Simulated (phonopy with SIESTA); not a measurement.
# BiClO: zone-centre modes as displacements

BiClO, tetragonal, space group P4/nmm (No. 129). Drawn are two of the zone-centre modes. The arrows give direction and relative size of each atom's displacement. Modes computed with LDA in SIESTA and phonopy by finite displacements in a 1 × 1 × 1 supercell (6 × 6 × 4 k-points for the unit cell).

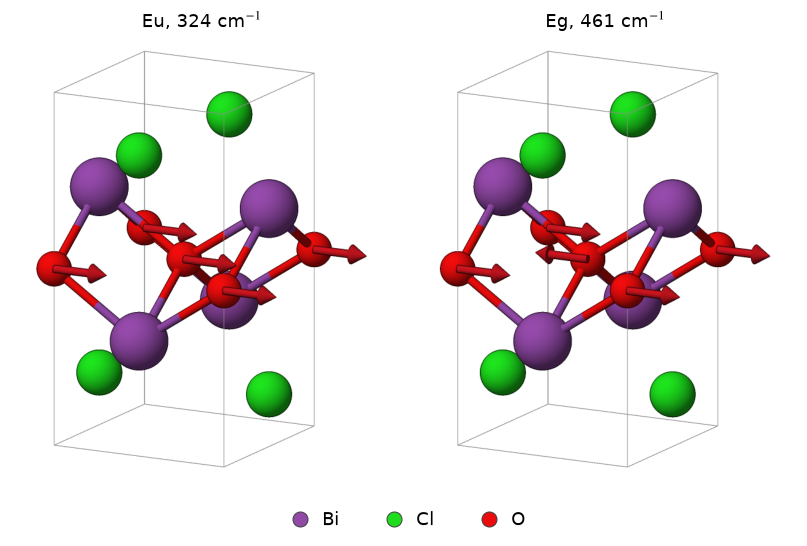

- The Eu mode at 324 cm⁻¹ is twofold, so the motion can also point elsewhere; in it O has 93 % of the kinetic energy.
- The Eg mode at 461 cm⁻¹ is twofold, so the motion can also point elsewhere; in it O has 100 % of the kinetic energy.

Measured cost: 4.3 min on 4 threads of Arm Neoverse V1, shared host (SIESTA, forces on displaced supercells, LDA, BiClO, 6 atoms, k-mesh 6×6×4, basis DZP, supercell 1×1×1).
